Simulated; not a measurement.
Geometry relaxation of Ta6H (part 1 of 2)

The run: geometry relaxation of Ta6H (slab, 7 atoms in the cell). Method and program: DFT PBE, scalar-relativistic, plane waves, PAW, PAW set soft_1, no spin polarisation.

The structure derives from an entry of the Crystallography Open Database. The input holds or restrains some coordinates. Forces given for the steps count only the free coordinates.

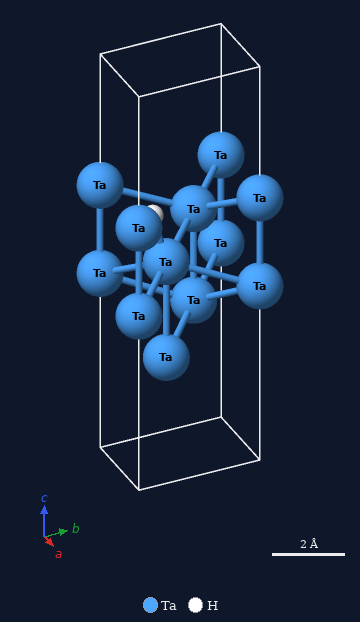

The input geometry (ball-and-stick view of the cell of the calculation, with the vacuum cut short, seen slightly off an axis). An atom can appear more than once, as a periodic image.

### The input
```yaml
crystal:
  lattice:
    - [4.6937283341, 0.0, 0.0]
    - [-2.346864167, 4.0648879758, 0.0]
    - [0.0, 0.0, 19.9881921123]
  atoms:
    - { symbol: Ta, position: [0.6666666667, 0.3333333333, 0.2001181486] }
    - { symbol: Ta, position: [0.3333333333, 0.6666666667, 0.2480516124] }
    - { symbol: Ta, position: [0.0, 0.0, 0.2959850763] }
    - { symbol: Ta, position: [0.6666666667, 0.3333333333, 0.3401842451] }
    - { symbol: Ta, position: [0.3333333333, 0.6666666667, 0.3819724402] }
    - { symbol: Ta, position: [0.0, 0.0, 0.4246603227] }
    - { symbol: H, position: [0.6666666667, 0.2222222222, 0.4126532338] }
basis:
  ecutwfc: 420
kpoints:
  mp_grid: { grid: [6, 6, 1] }
hamiltonian:
  xc: pbe
  pseudopotentials: { kind: paw, paw: { folder: soft_1 } }
scf:
  occupations: { method: gaussian, width: 0.1 }
output:
  forces: true
  eigenvalues: true
  write_density: true
  write_potential: true
  elf: true
  volumetric_format: npy
relax:
  adjacent_minimum: "off"
  f_tol: 0.025
  max_steps: 16
  constraints: [{ sites: [0, 1, 2, 3, 4, 5] }, { sites: [6], fix: xy }]
efield:
  axis: 3
  dipole_correction: true
  ramp_width: 0.04
```

Run on 1 thread of Arm Neoverse V2, 24 GiB of memory available, shared host.

Launched with:
```bash
dft run input.yaml --threads 1 --pin off --max-ram 3072MiB --backend cpu --events-out ev --progress --plain --runs-dir out
```

### The program's output
```
Engine: dft, aarch64-unknown-linux-gnu
Pseudopotentials: kind: paw
Pseudopotential: Ta, paw, valence charge 13, recommended cutoff 420 eV (normal), [file]
Pseudopotential: H, paw, valence charge 1, recommended cutoff 420 eV (normal), [file]
Functional definition: PBE
  parameter kappa = 0.804
  parameter beta = 0.06672455060314922
  exchange = pbe_x(kappa = kappa, mu = beta*pi^2/3)
  correlation = pbe_c(beta = beta)
Crystal: 7 atoms, lattice volume = 381.364 Å³
Basis set: ecut = 420 eV, 7417 PW (Γ), exchange–correlation on 64×64×270 points (8 copies of the dense FFT grid, shifted against one another)
Bands: 48, of which v1, the nominal top of the filled ones, is band 40 counted from 1 (39 counted from 0)
Symmetry: 1 space group operations
Space group: P1 (ITA 1), of the structure as read, at distance tolerance 7.3e-5 Å
k-points: 20 of 36 (time reversal used)
Non-local potential: Ta, projectors of the file, l = 0: 3, l = 1: 2, l = 2: 2, l = 3: 1
Non-local potential: H, projectors of the file, l = 0: 2, l = 1: 1
PAW form: soft (Blöchl's): semilocal exchange-correlation on the pseudo side does not see the compensation charge
PAW one-centre angular grid: Ta, 590 points (default); XC on 64 Gauss nodes
PAW one-centre angular grid: H, 110 points (default); XC on 64 Gauss nodes
Initial density: superposition of atomic densities (neutral atoms: chi_scale 0, normalization atom)
Initial wavefunctions: pseudopotential atomic-orbital guess
Functional: x = pbe(κ = 0.804, μ = 0.2195149727645171), c = pbe(β = 0.06672455060314922)
SCF iter   1: F=—  HF=-59614.769293 eV  |F-HF|=—  |Δ(HF+E_count)|=         —  Δρ=4.46e-2  dr2=5.72e1  ethr=3.10e-3  p=-0.000 e·Å  D=-4.64e-6 V/Å  ΔV_dip=0.00 eV  dr2_dipole=1.66e0  V_vac-E_F(+/−)=6.97/6.97 eV  ⟨swp⟩=10.3  Hψ=5022  notcnv=0
efield: sawtooth ramp at fractional position 0.7924 (placed from the atoms, in the widest stretch of the axis that holds none; the zero of the levels goes with the place), width 0.0400; the density the first Hamiltonian is built on has a dipole p = -0.000 e·Å; the dipole correction subtracts the counter field D = -4.64e-6 V/Å, which shifts the + side's vacuum level by +0.00 eV against the − side's; the planar-averaged density in the ramp window peaks in size at 3.1e-6 e/Å³
preconditioner: auto → LDOS  [metal: Δε(μ)=0.016 eV  Ē_g=4.487 eV  σ=0.100 eV  W_gap=0.09  n_scr=66 (ndim 8)  ℏωp=10.6 eV  f_vac=0.584  D(μ)=6.57/eV (n_scr^D=40)  β→1.0]
SCF iter   2: F=—  HF=-59613.386397 eV  |F-HF|=—  |Δ(HF+E_count)|=    1.38e0  Δρ=4.95e-2  dr2=8.99e1  ethr=3.10e-3  p=0.011 e·Å  D=5.10e-3 V/Å  ΔV_dip=-0.10 eV  dr2_dipole=8.15e-1  V_vac-E_F(+/−)=1.43/1.53 eV  ⟨swp⟩=10.9  Hψ=4015  notcnv=0  defer=37
SCF iter   3: F=—  HF=-59607.694903 eV  |F-HF|=—  |Δ(HF+E_count)|=    5.69e0  Δρ=1.18e-2  dr2=9.49e-1  ethr=3.10e-3  p=-0.005 e·Å  D=-2.50e-3 V/Å  ΔV_dip=0.05 eV  dr2_dipole=1.48e-1  V_vac-E_F(+/−)=4.02/3.97 eV  ⟨swp⟩=5.9  Hψ=2499  notcnv=0  defer=44
SCF iter   4: F=—  HF=-59607.623027 eV  |F-HF|=—  |Δ(HF+E_count)|=   7.19e-2  Δρ=4.53e-3  dr2=1.32e-1  ethr=1.20e-3  p=-0.036 e·Å  D=-1.69e-2 V/Å  ΔV_dip=0.34 eV  dr2_dipole=5.33e-6  V_vac-E_F(+/−)=3.67/3.33 eV  ⟨swp⟩=5.4  Hψ=1775  notcnv=0  defer=46
SCF iter   5: F=—  HF=-59607.618338 eV  |F-HF|=—  |Δ(HF+E_count)|=   4.69e-3  Δρ=1.68e-3  dr2=2.29e-2  ethr=1.67e-4  p=-0.027 e·Å  D=-1.30e-2 V/Å  ΔV_dip=0.26 eV  dr2_dipole=2.51e-3  V_vac-E_F(+/−)=3.59/3.33 eV  ⟨swp⟩=2.5  Hψ=1682  notcnv=0  defer=39
SCF iter   6: F=—  HF=-59607.621052 eV  |F-HF|=—  |Δ(HF+E_count)|=   2.71e-3  Δρ=5.84e-4  dr2=3.77e-3  ethr=2.90e-5  p=-0.025 e·Å  D=-1.21e-2 V/Å  ΔV_dip=0.24 eV  dr2_dipole=2.67e-4  V_vac-E_F(+/−)=3.56/3.32 eV  ⟨swp⟩=2.0  Hψ=1150  notcnv=0  defer=39
SCF iter   7: F=—  HF=-59607.621433 eV  |F-HF|=—  |Δ(HF+E_count)|=   3.81e-4  Δρ=2.51e-4  dr2=8.86e-4  ethr=4.78e-6  p=-0.023 e·Å  D=-1.07e-2 V/Å  ΔV_dip=0.21 eV  dr2_dipole=3.11e-5  V_vac-E_F(+/−)=3.57/3.35 eV  ⟨swp⟩=2.0  Hψ=1228  notcnv=0  defer=39
SCF iter   8: F=—  HF=-59607.621451 eV  |F-HF|=—  |Δ(HF+E_count)|=   1.82e-5  Δρ=9.16e-5  dr2=6.32e-5  ethr=1.12e-6  p=-0.021 e·Å  D=-9.98e-3 V/Å  ΔV_dip=0.20 eV  dr2_dipole=4.20e-7  V_vac-E_F(+/−)=3.56/3.36 eV  ⟨swp⟩=2.0  Hψ=1152  notcnv=0  defer=39
SCF iter   9: F=—  HF=-59607.621458 eV  |F-HF|=—  |Δ(HF+E_count)|=   7.03e-6  Δρ=3.30e-5  dr2=1.65e-5  ethr=1.98e-8  p=-0.020 e·Å  D=-9.58e-3 V/Å  ΔV_dip=0.19 eV  dr2_dipole=1.58e-6  V_vac-E_F(+/−)=3.56/3.37 eV  ⟨swp⟩=33.1  Hψ=12924  notcnv=0
SCF iter  10: F=-59607.621458 eV  HF=-59607.621458 eV  |F-HF|=6.72e-7  |Δ(HF+E_count)|=   3.70e-7  Δρ=1.10e-5  dr2=1.51e-6  ethr=1.98e-8  p=-0.020 e·Å  D=-9.38e-3 V/Å  ΔV_dip=0.19 eV  dr2_dipole=9.94e-8  V_vac-E_F(+/−)=3.56/3.37 eV  ⟨swp⟩=14.9  Hψ=8454  notcnv=0
SCF 1 converged in 10 iterations: F = -59607.621458 eV  dr2 = 1.51e-6
  greatest PAW one-centre occupation: 0.999 electrons in one spin orbital (limit 2), on the Ta atom at site 3 (counted from 0), in its partial waves of l = 0
relax step   1: F+E_penalty+E_count = -59607.62145780 eV  Δ(F+E_penalty+E_count) = +0.000e0 eV  max|allowed force component| = 5.575e0 eV/Å  Δτ_max = 0.0000 Å  (10 SCF iters, dr2 threshold 1.56e-5 eV, accepted)
Initial density: handed on by an earlier stage of this run
Initial wavefunctions: those handed on with the density
iter 1 solved again at ethr=3.31e-4 eV; its pass at ethr=3.10e-3 eV (dr2=2.62e-1 eV) is discarded
SCF iter   1: F=—  HF=-59608.382192 eV  |F-HF|=—  |Δ(HF+E_count)|=         —  Δρ=6.55e-3  dr2=2.53e-1  ethr=3.31e-4  p=-0.020 e·Å  D=-9.38e-3 V/Å  ΔV_dip=0.19 eV  dr2_dipole=1.64e-3  V_vac-E_F(+/−)=3.55/3.36 eV  ⟨swp⟩=1.4  Hψ=2886  notcnv=0  defer=37
efield: sawtooth ramp at fractional position 0.7924 (handed on by an earlier solve), width 0.0400; the density the first Hamiltonian is built on has a dipole p = -0.020 e·Å; the dipole correction subtracts the counter field D = -9.38e-3 V/Å, which shifts the + side's vacuum level by +0.19 eV against the − side's; the planar-averaged density in the ramp window peaks in size at 2.9e-6 e/Å³
preconditioner: auto → LDOS  [metal: Δε(μ)=0.010 eV  Ē_g=3.502 eV  σ=0.100 eV  W_gap=0.05  n_scr=66 (ndim 8)  ℏωp=10.6 eV  f_vac=0.594  D(μ)=6.94/eV (n_scr^D=52)  β→1.0]
SCF iter   2: F=—  HF=-59608.356728 eV  |F-HF|=—  |Δ(HF+E_count)|=   2.55e-2  Δρ=3.51e-3  dr2=1.18e-1  ethr=3.20e-4  p=-0.021 e·Å  D=-9.77e-3 V/Å  ΔV_dip=0.20 eV  dr2_dipole=1.40e-3  V_vac-E_F(+/−)=3.57/3.37 eV  ⟨swp⟩=2.2  Hψ=1578  notcnv=0  defer=37
SCF iter   3: F=—  HF=-59608.342644 eV  |F-HF|=—  |Δ(HF+E_count)|=   1.41e-2  Δρ=1.12e-3  dr2=1.16e-2  ethr=1.50e-4  p=-0.019 e·Å  D=-9.10e-3 V/Å  ΔV_dip=0.18 eV  dr2_dipole=2.95e-4  V_vac-E_F(+/−)=3.56/3.38 eV  ⟨swp⟩=2.0  Hψ=1541  notcnv=0  defer=37
SCF iter   4: F=—  HF=-59608.341106 eV  |F-HF|=—  |Δ(HF+E_count)|=   1.54e-3  Δρ=3.56e-4  dr2=3.04e-3  ethr=1.46e-5  p=-0.020 e·Å  D=-9.34e-3 V/Å  ΔV_dip=0.19 eV  dr2_dipole=8.93e-4  V_vac-E_F(+/−)=3.56/3.37 eV  ⟨swp⟩=3.1  Hψ=1430  notcnv=0  defer=37
SCF iter   5: F=—  HF=-59608.341042 eV  |F-HF|=—  |Δ(HF+E_count)|=   6.47e-5  Δρ=2.12e-4  dr2=8.92e-4  ethr=3.85e-6  p=-0.020 e·Å  D=-9.26e-3 V/Å  ΔV_dip=0.19 eV  dr2_dipole=2.86e-4  V_vac-E_F(+/−)=3.56/3.37 eV  ⟨swp⟩=1.6  Hψ=978  notcnv=0  defer=37
SCF iter   6: F=—  HF=-59608.341050 eV  |F-HF|=—  |Δ(HF+E_count)|=   8.43e-6  Δρ=1.03e-4  dr2=2.26e-4  ethr=1.13e-6  p=-0.019 e·Å  D=-9.18e-3 V/Å  ΔV_dip=0.18 eV  dr2_dipole=5.90e-5  V_vac-E_F(+/−)=3.56/3.37 eV  ⟨swp⟩=1.8  Hψ=1135  notcnv=0  defer=37
SCF iter   7: F=-59608.341026 eV  HF=-59608.341044 eV  |F-HF|=1.79e-5  |Δ(HF+E_count)|=   5.86e-6  Δρ=3.15e-5  dr2=1.66e-5  ethr=1.27e-7  p=-0.019 e·Å  D=-9.15e-3 V/Å  ΔV_dip=0.18 eV  dr2_dipole=4.03e-6  V_vac-E_F(+/−)=3.55/3.37 eV  ⟨swp⟩=24.7  Hψ=9964  notcnv=0
SCF 2 converged in 7 iterations: F = -59608.341026 eV  dr2 = 1.66e-5
relax step   2: F+E_penalty+E_count = -59608.34102623 eV  Δ(F+E_penalty+E_count) = -7.196e-1 eV  max|allowed force component| = 2.149e0 eV/Å  Δτ_max = 0.1950 Å  (7 SCF iters, dr2 threshold 1.00e-4 eV, accepted)
iter 1 solved again at ethr=2.00e-4 eV; its pass at ethr=3.10e-3 eV (dr2=1.58e-1 eV) is discarded
SCF iter   1: F=—  HF=-59608.589639 eV  |F-HF|=—  |Δ(HF+E_count)|=         —  Δρ=4.92e-3  dr2=1.53e-1  ethr=2.00e-4  p=-0.019 e·Å  D=-9.15e-3 V/Å  ΔV_dip=0.18 eV  dr2_dipole=5.84e-4  V_vac-E_F(+/−)=3.55/3.37 eV  ⟨swp⟩=1.6  Hψ=2921  notcnv=0  defer=36
efield: sawtooth ramp at fractional position 0.7924 (handed on by an earlier solve), width 0.0400; the density the first Hamiltonian is built on has a dipole p = -0.019 e·Å; the dipole correction subtracts the counter field D = -9.15e-3 V/Å, which shifts the + side's vacuum level by +0.18 eV against the − side's; the planar-averaged density in the ramp window peaks in size at 2.5e-6 e/Å³
preconditioner: auto → LDOS  [metal: Δε(μ)=0.017 eV  Ē_g=3.496 eV  σ=0.100 eV  W_gap=0.10  n_scr=66 (ndim 8)  ℏωp=10.6 eV  f_vac=0.593  D(μ)=7.24/eV (n_scr^D=52)  β→1.0]
SCF iter   2: F=—  HF=-59608.572061 eV  |F-HF|=—  |Δ(HF+E_count)|=   1.76e-2  Δρ=2.70e-3  dr2=7.13e-2  ethr=1.94e-4  p=-0.021 e·Å  D=-9.95e-3 V/Å  ΔV_dip=0.20 eV  dr2_dipole=1.31e-3  V_vac-E_F(+/−)=3.58/3.38 eV  ⟨swp⟩=2.0  Hψ=1535  notcnv=0  defer=36
SCF iter   3: F=—  HF=-59608.564838 eV  |F-HF|=—  |Δ(HF+E_count)|=   7.22e-3  Δρ=1.01e-3  dr2=9.84e-3  ethr=9.02e-5  p=-0.020 e·Å  D=-9.35e-3 V/Å  ΔV_dip=0.19 eV  dr2_dipole=2.41e-4  V_vac-E_F(+/−)=3.57/3.38 eV  ⟨swp⟩=2.0  Hψ=1517  notcnv=0  defer=37
SCF iter   4: F=—  HF=-59608.563420 eV  |F-HF|=—  |Δ(HF+E_count)|=   1.42e-3  Δρ=3.17e-4  dr2=2.43e-3  ethr=1.24e-5  p=-0.020 e·Å  D=-9.58e-3 V/Å  ΔV_dip=0.19 eV  dr2_dipole=6.80e-4  V_vac-E_F(+/−)=3.57/3.38 eV  ⟨swp⟩=2.6  Hψ=1279  notcnv=0  defer=37
SCF iter   5: F=—  HF=-59608.563351 eV  |F-HF|=—  |Δ(HF+E_count)|=   6.88e-5  Δρ=1.96e-4  dr2=7.81e-4  ethr=3.08e-6  p=-0.020 e·Å  D=-9.54e-3 V/Å  ΔV_dip=0.19 eV  dr2_dipole=2.46e-4  V_vac-E_F(+/−)=3.57/3.38 eV  ⟨swp⟩=1.6  Hψ=971  notcnv=0  defer=37
SCF iter   6: F=—  HF=-59608.563361 eV  |F-HF|=—  |Δ(HF+E_count)|=   1.03e-5  Δρ=1.17e-4  dr2=2.95e-4  ethr=9.88e-7  p=-0.020 e·Å  D=-9.49e-3 V/Å  ΔV_dip=0.19 eV  dr2_dipole=7.67e-5  V_vac-E_F(+/−)=3.56/3.37 eV  ⟨swp⟩=2.0  Hψ=1186  notcnv=0  defer=37
SCF iter   7: F=-59608.563318 eV  HF=-59608.563350 eV  |F-HF|=3.24e-5  |Δ(HF+E_count)|=   1.07e-5  Δρ=4.17e-5  dr2=2.95e-5  ethr=1.27e-7  p=-0.020 e·Å  D=-9.47e-3 V/Å  ΔV_dip=0.19 eV  dr2_dipole=6.87e-6  V_vac-E_F(+/−)=3.56/3.37 eV  ⟨swp⟩=24.6  Hψ=9853  notcnv=0
SCF 3 converged in 7 iterations: F = -59608.563318 eV  dr2 = 2.95e-5
relax step   3: F+E_penalty+E_count = -59608.56331787 eV  Δ(F+E_penalty+E_count) = -2.223e-1 eV  max|allowed force component| = 2.937e-1 eV/Å  Δτ_max = 0.1983 Å  (7 SCF iters, dr2 threshold 1.00e-4 eV, accepted)
SCF iter   1: F=—  HF=-59608.571324 eV  |F-HF|=—  |Δ(HF+E_count)|=         —  Δρ=1.05e-3  dr2=6.89e-3  ethr=1.24e-4  p=-0.020 e·Å  D=-9.47e-3 V/Å  ΔV_dip=0.19 eV  dr2_dipole=3.06e-5  V_vac-E_F(+/−)=3.56/3.37 eV  ⟨swp⟩=2.0  Hψ=1710  notcnv=0  defer=31
efield: sawtooth ramp at fractional position 0.7924 (handed on by an earlier solve), width 0.0400; the density the first Hamiltonian is built on has a dipole p = -0.020 e·Å; the dipole correction subtracts the counter field D = -9.47e-3 V/Å, which shifts the + side's vacuum level by +0.19 eV against the − side's; the planar-averaged density in the ramp window peaks in size at 1.8e-6 e/Å³
preconditioner: auto → LDOS  [metal: Δε(μ)=0.021 eV  Ē_g=3.501 eV  σ=0.100 eV  W_gap=0.12  n_scr=66 (ndim 8)  ℏωp=10.6 eV  f_vac=0.593  D(μ)=7.42/eV (n_scr^D=52)  β→1.0]
SCF iter   2: F=—  HF=-59608.570308 eV  |F-HF|=—  |Δ(HF+E_count)|=   1.02e-3  Δρ=5.05e-4  dr2=2.35e-3  ethr=8.72e-6  p=-0.020 e·Å  D=-9.72e-3 V/Å  ΔV_dip=0.19 eV  dr2_dipole=3.55e-5  V_vac-E_F(+/−)=3.57/3.38 eV  ⟨swp⟩=2.1  Hψ=1570  notcnv=0  defer=30
SCF iter   3: F=—  HF=-59608.570394 eV  |F-HF|=—  |Δ(HF+E_count)|=   8.64e-5  Δρ=2.17e-4  dr2=4.64e-4  ethr=2.98e-6  p=-0.020 e·Å  D=-9.62e-3 V/Å  ΔV_dip=0.19 eV  dr2_dipole=5.31e-6  V_vac-E_F(+/−)=3.57/3.38 eV  ⟨swp⟩=2.3  Hψ=1442  notcnv=0  defer=30
SCF iter   4: F=—  HF=-59608.570331 eV  |F-HF|=—  |Δ(HF+E_count)|=   6.32e-5  Δρ=7.22e-5  dr2=1.27e-4  ethr=5.88e-7  p=-0.020 e·Å  D=-9.69e-3 V/Å  ΔV_dip=0.19 eV  dr2_dipole=3.42e-5  V_vac-E_F(+/−)=3.57/3.38 eV  ⟨swp⟩=2.5  Hψ=1262  notcnv=0  defer=30
SCF iter   5: F=—  HF=-59608.570327 eV  |F-HF|=—  |Δ(HF+E_count)|=   3.44e-6  Δρ=4.38e-5  dr2=3.77e-5  ethr=1.61e-7  p=-0.020 e·Å  D=-9.69e-3 V/Å  ΔV_dip=0.19 eV  dr2_dipole=1.13e-5  V_vac-E_F(+/−)=3.57/3.38 eV  ⟨swp⟩=1.4  Hψ=925  notcnv=0  defer=30
SCF iter   6: F=—  HF=-59608.570329 eV  |F-HF|=—  |Δ(HF+E_count)|=   1.84e-6  Δρ=2.69e-5  dr2=1.60e-5  ethr=4.77e-8  p=-0.020 e·Å  D=-9.69e-3 V/Å  ΔV_dip=0.19 eV  dr2_dipole=4.28e-6  V_vac-E_F(+/−)=3.57/3.38 eV  ⟨swp⟩=2.0  Hψ=1204  notcnv=0  defer=30
SCF iter   7: F=-59608.570327 eV  HF=-59608.570329 eV  |F-HF|=1.67e-6  |Δ(HF+E_count)|=   2.67e-7  Δρ=9.90e-6  dr2=1.64e-6  ethr=6.82e-9  p=-0.020 e·Å  D=-9.69e-3 V/Å  ΔV_dip=0.19 eV  dr2_dipole=3.54e-7  V_vac-E_F(+/−)=3.57/3.37 eV  ⟨swp⟩=20.1  Hψ=8906  notcnv=0
SCF 4 converged in 7 iterations: F = -59608.570327 eV  dr2 = 1.64e-6
relax step   4: F+E_penalty+E_count = -59608.57032730 eV  Δ(F+E_penalty+E_count) = -7.009e-3 eV  max|allowed force component| = 7.992e-3 eV/Å  Δτ_max = 0.0502 Å  (7 SCF iters, dr2 threshold 5.39e-6 eV, accepted)
iter 1 solved again at ethr=2.11e-9 eV; its pass at ethr=3.10e-3 eV (dr2=1.67e-6 eV) is discarded
SCF iter   1: F=—  HF=-59608.570325 eV  |F-HF|=—  |Δ(HF+E_count)|=         —  Δρ=9.98e-6  dr2=1.67e-6  ethr=2.11e-9  p=-0.020 e·Å  D=-9.69e-3 V/Å  ΔV_dip=0.19 eV  dr2_dipole=3.63e-7  V_vac-E_F(+/−)=3.57/3.37 eV  ⟨swp⟩=1.0  Hψ=2400  notcnv=0
efield: sawtooth ramp at fractional position 0.7924 (handed on by an earlier solve), width 0.0400; the density the first Hamiltonian is built on has a dipole p = -0.020 e·Å; the dipole correction subtracts the counter field D = -9.69e-3 V/Å, which shifts the + side's vacuum level by +0.19 eV against the − side's; the planar-averaged density in the ramp window peaks in size at 1.7e-6 e/Å³
preconditioner: auto → LDOS  [metal: Δε(μ)=0.021 eV  Ē_g=3.504 eV  σ=0.100 eV  W_gap=0.12  n_scr=66 (ndim 8)  ℏωp=10.6 eV  f_vac=0.593  D(μ)=7.45/eV (n_scr^D=52)  β→1.0]
SCF iter   2: F=—  HF=-59608.570329 eV  |F-HF|=—  |Δ(HF+E_count)|=   4.25e-6  Δρ=1.09e-5  dr2=1.30e-6  ethr=2.11e-9  p=-0.020 e·Å  D=-9.68e-3 V/Å  ΔV_dip=0.19 eV  dr2_dipole=1.75e-7  V_vac-E_F(+/−)=3.57/3.37 eV  ⟨swp⟩=2.0  Hψ=1235  notcnv=0
SCF iter   3: F=—  HF=-59608.570329 eV  |F-HF|=—  |Δ(HF+E_count)|=   6.40e-8  Δρ=2.79e-6  dr2=2.07e-7  ethr=1.64e-9  p=-0.020 e·Å  D=-9.69e-3 V/Å  ΔV_dip=0.19 eV  dr2_dipole=6.74e-8  V_vac-E_F(+/−)=3.57/3.37 eV  ⟨swp⟩=2.0  Hψ=1216  notcnv=0
SCF iter   4: F=-59608.570329 eV  HF=-59608.570329 eV  |F-HF|=3.33e-8  |Δ(HF+E_count)|=   8.19e-9  Δρ=1.55e-6  dr2=3.81e-8  ethr=1.27e-10  p=-0.020 e·Å  D=-9.69e-3 V/Å  ΔV_dip=0.19 eV  dr2_dipole=8.94e-9  V_vac-E_F(+/−)=3.57/3.37 eV  ⟨swp⟩=10.6  Hψ=6719  notcnv=0
SCF 5 converged in 4 iterations: F = -59608.570329 eV  dr2 = 3.81e-8
relax step   5: F+E_penalty+E_count = -59608.57032899 eV  Δ(F+E_penalty+E_count) = -1.693e-6 eV  max|allowed force component| = 7.756e-3 eV/Å  Δτ_max = 0.0000 Å  (4 SCF iters, accepted)
```

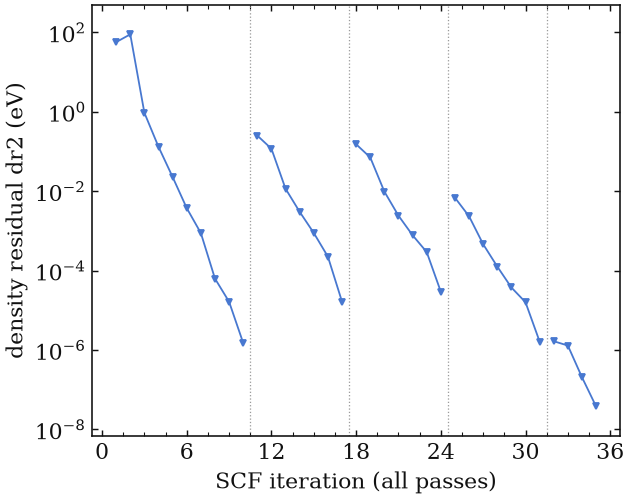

Convergence of the self-consistent field: density residual dr2 against the SCF iteration. The dotted lines part the SCF passes of the relaxation: geometry steps, rejected trials and re-solves on a re-selected basis. The 5 passes take 4 to 10 iterations each, 35 in all.

The PBE relaxation behind this (7 atoms in its input) took 3.2 min on one thread of Arm Neoverse V2. The machine was shared with other jobs. The program was a development build.
